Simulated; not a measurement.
# Na: simulated valence spectra at two photon energies

Na (space group Im3̄m, No. 229), with a = 4.282 Å. Calculated with the LDA functional (a plane-wave cutoff of 420 eV and 14 × 14 × 14 k-points); the density of states was taken on 18 × 18 × 18 k-points. Each shell's density of states is weighted with its atomic cross section and broadened (Gaussian of 0.2 eV, Lorentzian of 0.05 eV growing by 0.05 eV per eV of depth).

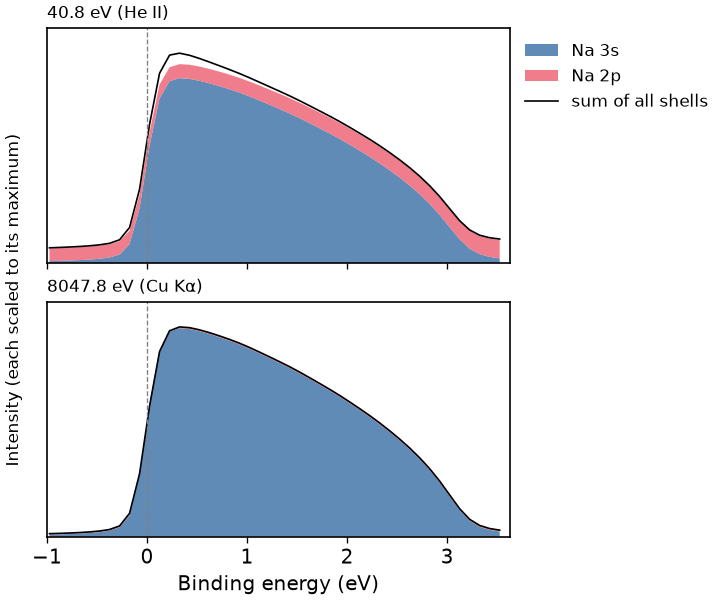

At 40.8 eV the plotted intensity is mainly Na 3s (84 %) with Na 2p (14 %). At 8047.8 eV the plotted intensity is Na 3s alone. The share of Na 3s grows the most on going to the higher photon energy. Between 40.8 and 8047.8 eV the cross section per electron falls by a factor of 820000 for Na 2p and of 53000 for Na 3s. Another strong line lies outside the plot: Na 2p at 25.0 eV. With the lifetime broadening chosen here, its tail reaches into the plot and counts in the shares.

Kohn–Sham levels stand in for ionisation energies here, which is an approximation.

Measured cost: 1.9 s on 8 threads of Arm Neoverse N1, shared host (SCF, fields at the nuclei and DOS, LDA, Na, 1 atom, k-mesh 14×14×14, cutoff 420 eV, dense mesh 18×18×18).
